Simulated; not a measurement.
## La2O3: geometry relaxation (part 1 of 2)

System: La2O3 (5 atoms in the cell).
Method: DFT PBE, scalar-relativistic, plane waves, PAW, no spin polarisation.

The structure derives from an entry of the Crystallography Open Database.

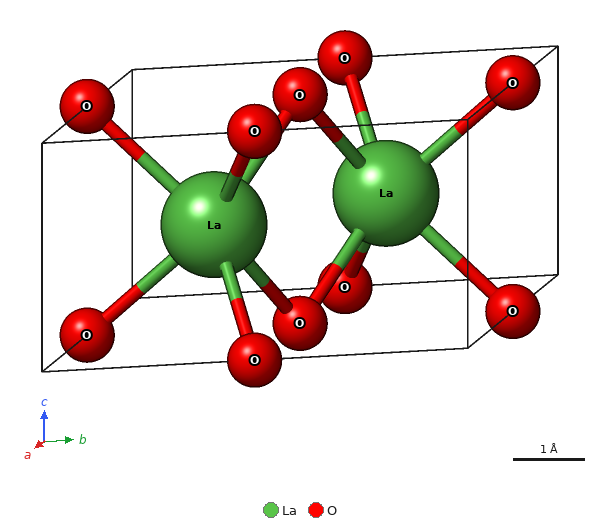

Figure 1. The input geometry (ball-and-stick view of the cell of the calculation, seen slightly off an axis). An atom can appear more than once, as a periodic image. Near neighbours in the periodic cell (some may lie outside the picture): La has 6 O at 2.46 to 2.47 Å; O has 4 La at 2.46 to 2.47 Å.

## Input file
```yaml
crystal:
  lattice:
    - [6.3572771284, 0.0, 0.0]
    - [-3.1786385643, 5.5055634921, 0.0]
    - [0.0, 0.0, 3.2882166092]
  atoms:
    - { symbol: La, position: [0.3333333333, 0.6666666667, 0.4977108735] }
    - { symbol: La, position: [0.6666666667, 0.3333333333, 0.5022891265] }
    - { symbol: O, position: [0.5004843459, 0.5004843459, 0.0] }
    - { symbol: O, position: [0.4995156541, 0.0, 0.0] }
    - { symbol: O, position: [0.0, 0.4995156541, 0.0] }
basis:
  ecutwfc: 420
kpoints:
  mp_grid: { grid: [6, 6, 8] }
hamiltonian:
  xc: pbe
scf:
  occupations: { method: gaussian, width: 0.02 }
output:
  forces: true
  stress: true
  eigenvalues: true
  write_density: true
  write_potential: true
  elf: true
  volumetric_format: npy
relax:
  adjacent_minimum: "off"
  f_tol: 0.005
  max_steps: 80
  cell: { stress_tol: 0.05 }
```

Machine: 4 threads of Arm Neoverse V1, 24 GiB of memory available, shared host.

Launched with:
```bash
dft run input.yaml --threads 4 --pin off --max-ram 10240MiB --backend cpu --events-out ev --progress --plain --runs-dir out
```

## Output
```
Engine: dft, aarch64-unknown-linux-gnu
Pseudopotentials: kind: paw
Pseudopotential: La, paw, valence charge 11, recommended cutoff 420 eV (normal), La.paw
Pseudopotential: O, paw, valence charge 6, recommended cutoff 420 eV (normal), O.paw
Functional definition: PBE
  parameter kappa = 0.804
  parameter beta = 0.06672455060314922
  exchange = pbe_x(kappa = kappa, mu = beta*pi^2/3)
  correlation = pbe_c(beta = beta)
Crystal: 5 atoms, lattice volume = 115.089 Å³
Basis set: ecut = 420 eV, 2279 PW (Γ), exchange–correlation on 90×90×48 points (8 copies of the dense FFT grid, shifted against one another)
Bands: 25, of which v1, the nominal top of the filled ones, is band 20 counted from 1 (19 counted from 0)
Symmetry: 6 space group operations
Space group: P321 (ITA 150), of the structure as read, at distance tolerance 4.9e-5 Å
k-points: 44 of 288 (time reversal used)
Non-local potential: La, projectors of the file, l = 0: 3, l = 1: 2, l = 2: 2, l = 3: 3
Non-local potential: O, projectors of the file, l = 0: 2, l = 1: 2, l = 2: 1
PAW form: soft (Blöchl's): semilocal exchange-correlation on the pseudo side does not see the compensation charge
PAW one-centre angular grid: La, 590 points (default); XC on 64 Gauss nodes
PAW one-centre angular grid: O, 110 points (default); XC on 64 Gauss nodes
Initial density: superposition of atomic densities (neutral atoms: chi_scale 0, normalization atom), corrected by the library's trained network
Initial wavefunctions: pseudopotential atomic-orbital guess
Functional: x = pbe(κ = 0.804, μ = 0.2195149727645171), c = pbe(β = 0.06672455060314922)
SCF iter   1: F=—  HF=-14211.008395 eV  |F-HF|=—  |Δ(HF+E_count)|=         —  Δρ=3.43e-3  dr2=1.52e-2  ethr=1.77e-3  ⟨swp⟩=8.4  Hψ=5813  notcnv=0
preconditioner: auto → Resta (q_TF=auto, 2.288 Å⁻¹)  ε∞=3.9  [insulator: Δε(μ)=1.621 eV  Ē_g=12.221 eV  σ=0.020 eV  W_gap=1.00  n_scr=32 (ndim 8)  ℏωp=20.8 eV  f_vac=0.255  D(μ)=0.00/eV (n_scr^D=0)  ε∞_Penn≈3.9]
SCF iter   2: F=—  HF=-14211.012956 eV  |F-HF|=—  |Δ(HF+E_count)|=   4.56e-3  Δρ=2.20e-3  dr2=5.51e-3  ethr=3.79e-5  ⟨swp⟩=4.7  Hψ=2550  notcnv=0  defer=36
SCF iter   3: F=—  HF=-14211.015853 eV  |F-HF|=—  |Δ(HF+E_count)|=   2.90e-3  Δρ=1.13e-3  dr2=2.12e-3  ethr=1.38e-5  ⟨swp⟩=2.9  Hψ=1722  notcnv=0  defer=36
SCF iter   4: F=—  HF=-14211.019619 eV  |F-HF|=—  |Δ(HF+E_count)|=   3.77e-3  Δρ=2.71e-4  dr2=1.49e-4  ethr=5.30e-6  ⟨swp⟩=5.5  Hψ=2289  notcnv=0  defer=37
SCF iter   5: F=—  HF=-14211.020146 eV  |F-HF|=—  |Δ(HF+E_count)|=   5.27e-4  Δρ=1.10e-4  dr2=1.50e-5  ethr=3.72e-7  ⟨swp⟩=2.7  Hψ=1758  notcnv=0  defer=36
SCF iter   6: F=—  HF=-14211.020141 eV  |F-HF|=—  |Δ(HF+E_count)|=   5.52e-6  Δρ=1.71e-5  dr2=1.08e-6  ethr=3.75e-8  ⟨swp⟩=2.0  Hψ=1608  notcnv=0  defer=36
SCF iter   7: F=-14211.020141 eV  HF=-14211.020141 eV  |F-HF|=2.87e-8  |Δ(HF+E_count)|=   3.01e-7  Δρ=7.96e-6  dr2=8.70e-8  ethr=2.50e-10  ⟨swp⟩=16.2  Hψ=10027  notcnv=0
SCF 1 converged in 7 iterations: F = -14211.020141 eV  dr2 = 8.70e-8
  greatest PAW one-centre occupation: 0.972 electrons in one spin orbital (limit 2), on the La atom at site 1 (counted from 0), in its partial waves of l = 0
relax step   1: F+E_penalty+E_count = -14211.02014085 eV  Δ(F+E_penalty+E_count) = +0.000e0 eV  max|allowed force component| = 1.544e-2 eV/Å  Δτ_max = 0.0000 Å  P = +0.306 GPa  Ω = 115.089 Å³  (7 SCF iters, dr2 threshold 1.00e-7 eV, accepted)
Crystal: 5 atoms, lattice volume = 116.222 Å³
Initial density: handed on by an earlier stage of this run
Initial wavefunctions: those handed on with the density
iter 1 solved again at ethr=2.55e-6 eV; its pass at ethr=3.10e-3 eV (dr2=1.02e-3 eV) is discarded
SCF iter   1: F=—  HF=-14211.017059 eV  |F-HF|=—  |Δ(HF+E_count)|=         —  Δρ=7.41e-4  dr2=1.05e-3  ethr=2.55e-6  ⟨swp⟩=3.1  Hψ=9367  notcnv=0  defer=1
preconditioner: auto → Resta (q_TF=auto, 2.284 Å⁻¹)  ε∞=3.9  [insulator: Δε(μ)=1.626 eV  Ē_g=12.172 eV  σ=0.020 eV  W_gap=1.00  n_scr=32 (ndim 8)  ℏωp=20.7 eV  f_vac=0.256  D(μ)=0.00/eV (n_scr^D=0)  ε∞_Penn≈3.9]
SCF iter   2: F=—  HF=-14211.016830 eV  |F-HF|=—  |Δ(HF+E_count)|=   2.29e-4  Δρ=4.14e-4  dr2=4.88e-4  ethr=2.55e-6  ⟨swp⟩=2.0  Hψ=1291  notcnv=0
SCF iter   3: F=—  HF=-14211.016622 eV  |F-HF|=—  |Δ(HF+E_count)|=   2.08e-4  Δρ=2.87e-4  dr2=1.44e-4  ethr=1.22e-6  ⟨swp⟩=2.7  Hψ=1863  notcnv=0  defer=1
SCF iter   4: F=—  HF=-14211.016552 eV  |F-HF|=—  |Δ(HF+E_count)|=   6.93e-5  Δρ=1.61e-4  dr2=3.18e-5  ethr=3.60e-7  ⟨swp⟩=2.0  Hψ=1567  notcnv=0
SCF iter   5: F=—  HF=-14211.016532 eV  |F-HF|=—  |Δ(HF+E_count)|=   1.99e-5  Δρ=2.32e-5  dr2=1.79e-6  ethr=7.94e-8  ⟨swp⟩=2.0  Hψ=1494  notcnv=0
SCF iter   6: F=-14211.016530 eV  HF=-14211.016531 eV  |F-HF|=3.27e-7  |Δ(HF+E_count)|=   1.73e-6  Δρ=1.84e-5  dr2=3.66e-7  ethr=1.02e-9  ⟨swp⟩=15.0  Hψ=10227  notcnv=0
SCF 2 converged in 6 iterations: F = -14211.016530 eV  dr2 = 3.66e-7
relax step   2: F+E_penalty+E_count = -14211.01653037 eV  Δ(F+E_penalty+E_count) = +3.610e-3 eV  max|allowed force component| = 1.073e-2 eV/Å  Δτ_max = 0.0034 Å  P = -0.356 GPa  Ω = 116.222 Å³  energy of the carried Pulay correction = -2.167e-3 eV  (6 SCF iters, dr2 threshold 4.07e-7 eV, rejected (line search))
Crystal: 5 atoms, lattice volume = 115.558 Å³
iter 1 solved again at ethr=1.05e-6 eV; its pass at ethr=3.10e-3 eV (dr2=4.20e-4 eV) is discarded
SCF iter   1: F=—  HF=-14211.019994 eV  |F-HF|=—  |Δ(HF+E_count)|=         —  Δρ=4.57e-4  dr2=3.63e-4  ethr=1.05e-6  ⟨swp⟩=3.6  Hψ=8882  notcnv=0  defer=1
preconditioner: auto → Resta (q_TF=auto, 2.286 Å⁻¹)  ε∞=3.9  [insulator: Δε(μ)=1.625 eV  Ē_g=12.181 eV  σ=0.020 eV  W_gap=1.00  n_scr=32 (ndim 8)  ℏωp=20.7 eV  f_vac=0.253  D(μ)=0.00/eV (n_scr^D=0)  ε∞_Penn≈3.9]
SCF iter   2: F=—  HF=-14211.019957 eV  |F-HF|=—  |Δ(HF+E_count)|=   3.71e-5  Δρ=2.57e-4  dr2=1.66e-4  ethr=9.08e-7  ⟨swp⟩=1.0  Hψ=1102  notcnv=0
SCF iter   3: F=—  HF=-14211.019939 eV  |F-HF|=—  |Δ(HF+E_count)|=   1.75e-5  Δρ=1.53e-4  dr2=4.37e-5  ethr=4.16e-7  ⟨swp⟩=2.8  Hψ=2000  notcnv=0
SCF iter   4: F=—  HF=-14211.019913 eV  |F-HF|=—  |Δ(HF+E_count)|=   2.57e-5  Δρ=1.06e-4  dr2=1.38e-5  ethr=1.09e-7  ⟨swp⟩=2.0  Hψ=1561  notcnv=0
SCF iter   5: F=—  HF=-14211.019910 eV  |F-HF|=—  |Δ(HF+E_count)|=   3.61e-6  Δρ=2.59e-5  dr2=1.30e-6  ethr=3.46e-8  ⟨swp⟩=2.0  Hψ=1485  notcnv=0
SCF iter   6: F=—  HF=-14211.019911 eV  |F-HF|=—  |Δ(HF+E_count)|=   1.41e-6  Δρ=8.73e-6  dr2=1.03e-7  ethr=3.25e-9  ⟨swp⟩=2.1  Hψ=1498  notcnv=0
SCF iter   7: F=—  HF=-14211.019911 eV  |F-HF|=—  |Δ(HF+E_count)|=   2.26e-8  Δρ=7.36e-7  dr2=1.09e-9  ethr=2.57e-10  ⟨swp⟩=2.0  Hψ=1741  notcnv=0
SCF iter   8: F=-14211.019911 eV  HF=-14211.019911 eV  |F-HF|=3.64e-11  |Δ(HF+E_count)|=  4.91e-10  Δρ=1.55e-7  dr2=3.12e-11  ethr=1.00e-12  ⟨swp⟩=8.0  Hψ=7702  notcnv=0
the search or the solves at the SCF's close seem to have found levels that the self-consistency loop had missed (the run counts 1). By its estimate they hold under 1e-12 electrons; where the run keeps them, the occupations were computed again with them
SCF 3 converged in 8 iterations: F = -14211.019911 eV  dr2 = 3.12e-11
relax step   3: F+E_penalty+E_count = -14211.01991116 eV  Δ(F+E_penalty+E_count) = +2.297e-4 eV  max|allowed force component| = 1.264e-2 eV/Å  Δτ_max = 0.0016 Å  P = -0.002 GPa  Ω = 115.558 Å³  energy of the carried Pulay correction = -8.994e-4 eV  (8 SCF iters, accepted)
Crystal: 5 atoms, lattice volume = 115.564 Å³
iter 1 solved again at ethr=1.30e-9 eV; its pass at ethr=3.10e-3 eV (dr2=5.20e-7 eV) is discarded
SCF iter   1: F=—  HF=-14211.019929 eV  |F-HF|=—  |Δ(HF+E_count)|=         —  Δρ=2.99e-5  dr2=5.08e-7  ethr=1.30e-9  ⟨swp⟩=4.0  Hψ=8644  notcnv=0
preconditioner: auto → Resta (q_TF=auto, 2.286 Å⁻¹)  ε∞=3.9  [insulator: Δε(μ)=1.622 eV  Ē_g=12.183 eV  σ=0.020 eV  W_gap=1.00  n_scr=32 (ndim 8)  ℏωp=20.7 eV  f_vac=0.253  D(μ)=0.00/eV (n_scr^D=0)  ε∞_Penn≈3.9]
SCF iter   2: F=—  HF=-14211.019911 eV  |F-HF|=—  |Δ(HF+E_count)|=   1.85e-5  Δρ=1.52e-5  dr2=1.54e-7  ethr=1.27e-9  ⟨swp⟩=1.9  Hψ=1815  notcnv=0
SCF iter   3: F=—  HF=-14211.019911 eV  |F-HF|=—  |Δ(HF+E_count)|=   1.37e-8  Δρ=7.14e-6  dr2=5.64e-8  ethr=3.85e-10  ⟨swp⟩=2.8  Hψ=1879  notcnv=0
SCF iter   4: F=-14211.019911 eV  HF=-14211.019911 eV  |F-HF|=1.58e-10  |Δ(HF+E_count)|=   1.04e-8  Δρ=1.56e-6  dr2=3.50e-9  ethr=2.50e-11  ⟨swp⟩=6.7  Hψ=7411  notcnv=0
SCF 4 converged in 4 iterations: F = -14211.019911 eV  dr2 = 3.50e-9
relax step   4: F+E_penalty+E_count = -14211.01991061 eV  Δ(F+E_penalty+E_count) = +5.479e-7 eV  max|allowed force component| = 1.179e-2 eV/Å  Δτ_max = 0.0004 Å  P = -0.008 GPa  Ω = 115.564 Å³  energy of the carried Pulay correction = -9.115e-4 eV  (4 SCF iters, dr2 threshold 9.98e-9 eV, accepted)
Crystal: 5 atoms, lattice volume = 115.549 Å³
iter 1 solved again at ethr=1.41e-7 eV; its pass at ethr=3.10e-3 eV (dr2=5.66e-5 eV) is discarded
SCF iter   1: F=—  HF=-14211.020050 eV  |F-HF|=—  |Δ(HF+E_count)|=         —  Δρ=3.24e-4  dr2=5.72e-5  ethr=1.41e-7  ⟨swp⟩=4.0  Hψ=8488  notcnv=0
preconditioner: auto → Resta (q_TF=auto, 2.286 Å⁻¹)  ε∞=3.9  [insulator: Δε(μ)=1.622 eV  Ē_g=12.184 eV  σ=0.020 eV  W_gap=1.00  n_scr=32 (ndim 8)  ℏωp=20.7 eV  f_vac=0.253  D(μ)=0.00/eV (n_scr^D=0)  ε∞_Penn≈3.9]
SCF iter   2: F=—  HF=-14211.020018 eV  |F-HF|=—  |Δ(HF+E_count)|=   3.18e-5  Δρ=1.66e-4  dr2=1.64e-5  ethr=1.41e-7  ⟨swp⟩=1.0  Hψ=1100  notcnv=0
SCF iter   3: F=—  HF=-14211.020013 eV  |F-HF|=—  |Δ(HF+E_count)|=   5.01e-6  Δρ=1.31e-5  dr2=1.18e-7  ethr=4.11e-8  ⟨swp⟩=2.2  Hψ=1844  notcnv=0
SCF iter   4: F=—  HF=-14211.020014 eV  |F-HF|=—  |Δ(HF+E_count)|=   1.24e-7  Δρ=1.16e-5  dr2=1.39e-7  ethr=2.17e-11  ⟨swp⟩=13.5  Hψ=9442  notcnv=0
SCF iter   5: F=-14211.020014 eV  HF=-14211.020014 eV  |F-HF|=2.92e-9  |Δ(HF+E_count)|=   2.41e-8  Δρ=2.36e-6  dr2=7.25e-9  ethr=2.17e-11  ⟨swp⟩=6.9  Hψ=7717  notcnv=0
SCF 5 converged in 5 iterations: F = -14211.020014 eV  dr2 = 7.25e-9
relax step   5: F+E_penalty+E_count = -14211.02001352 eV  Δ(F+E_penalty+E_count) = -1.029e-4 eV  max|allowed force component| = 6.729e-4 eV/Å  Δτ_max = 0.0057 Å  P = +0.001 GPa  Ω = 115.549 Å³  energy of the carried Pulay correction = -8.825e-4 eV  (5 SCF iters, dr2 threshold 8.70e-9 eV, accepted)
Initial wavefunctions: pseudopotential atomic-orbital guess (no wavefunctions were taken with the density)
iter 1 solved again at ethr=9.14e-8 eV; its pass at ethr=3.10e-3 eV (dr2=3.66e-5 eV) is discarded
SCF iter   1: F=—  HF=-14211.020779 eV  |F-HF|=—  |Δ(HF+E_count)|=         —  Δρ=5.05e-5  dr2=1.88e-7  ethr=9.14e-8  ⟨swp⟩=5.0  Hψ=9504  notcnv=0
preconditioner: auto → Resta (q_TF=auto, 2.286 Å⁻¹)  ε∞=3.9  [insulator: Δε(μ)=1.621 eV  Ē_g=12.183 eV  σ=0.020 eV  W_gap=1.00  n_scr=32 (ndim 8)  ℏωp=20.7 eV  f_vac=0.254  D(μ)=0.00/eV (n_scr^D=0)  ε∞_Penn≈3.9]
SCF iter   2: F=—  HF=-14211.020886 eV  |F-HF|=—  |Δ(HF+E_count)|=   1.07e-4  Δρ=2.49e-5  dr2=4.66e-8  ethr=4.71e-10  ⟨swp⟩=3.1  Hψ=2357  notcnv=0
SCF iter   3: F=—  HF=-14211.020923 eV  |F-HF|=—  |Δ(HF+E_count)|=   3.72e-5  Δρ=9.23e-6  dr2=1.44e-8  ethr=1.17e-10  ⟨swp⟩=3.0  Hψ=2022  notcnv=0
SCF iter   4: F=—  HF=-14211.020929 eV  |F-HF|=—  |Δ(HF+E_count)|=   5.82e-6  Δρ=1.55e-6  dr2=2.13e-9  ethr=3.60e-11  ⟨swp⟩=2.8  Hψ=1967  notcnv=0
SCF iter   5: F=—  HF=-14211.020929 eV  |F-HF|=—  |Δ(HF+E_count)|=   7.78e-8  Δρ=3.42e-7  dr2=4.61e-10  ethr=5.33e-12  ⟨swp⟩=2.0  Hψ=1490  notcnv=0
SCF iter   6: F=—  HF=-14211.020929 eV  |F-HF|=—  |Δ(HF+E_count)|=   2.62e-9  Δρ=1.49e-7  dr2=8.05e-11  ethr=1.15e-12  ⟨swp⟩=2.0  Hψ=1396  notcnv=0
SCF iter   7: F=-14211.020929 eV  HF=-14211.020929 eV  |F-HF|=5.46e-12  |Δ(HF+E_count)|=  1.42e-10  Δρ=3.36e-8  dr2=3.55e-12  ethr=1.00e-12  ⟨swp⟩=9.1  Hψ=5934  notcnv=0
SCF 6 converged in 7 iterations: F = -14211.020929 eV  dr2 = 3.55e-12
relax step   6: F+E_penalty+E_count = -14211.02092923 eV  Δ(F+E_penalty+E_count) = -9.157e-4 eV  max|allowed force component| = 6.605e-4 eV/Å  Δτ_max = 0.0000 Å  P = +0.015 GPa  Ω = 115.549 Å³  stress off target by 2.25e-2 GPa  SCF on the basis re-selected at this cell (its energy is not comparable with the rows above)  (7 SCF iters)
```

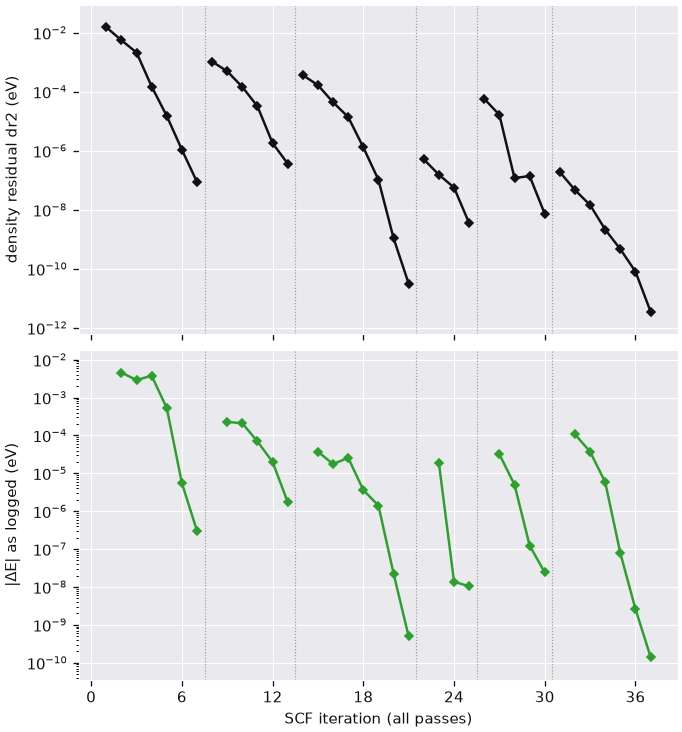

Figure 2. Convergence of the self-consistent field: density residual dr2 and size of the energy change against the SCF iteration. The dotted lines part the SCF passes of the relaxation: geometry steps, rejected trials and re-solves on a re-selected basis. The 6 passes take 4 to 8 iterations each, 37 in all.

Timing: the PBE cell relaxation behind this (5 atoms in its input) needed 28 s on 4 threads of Arm Neoverse V1. The machine was shared, and the program was a development build.
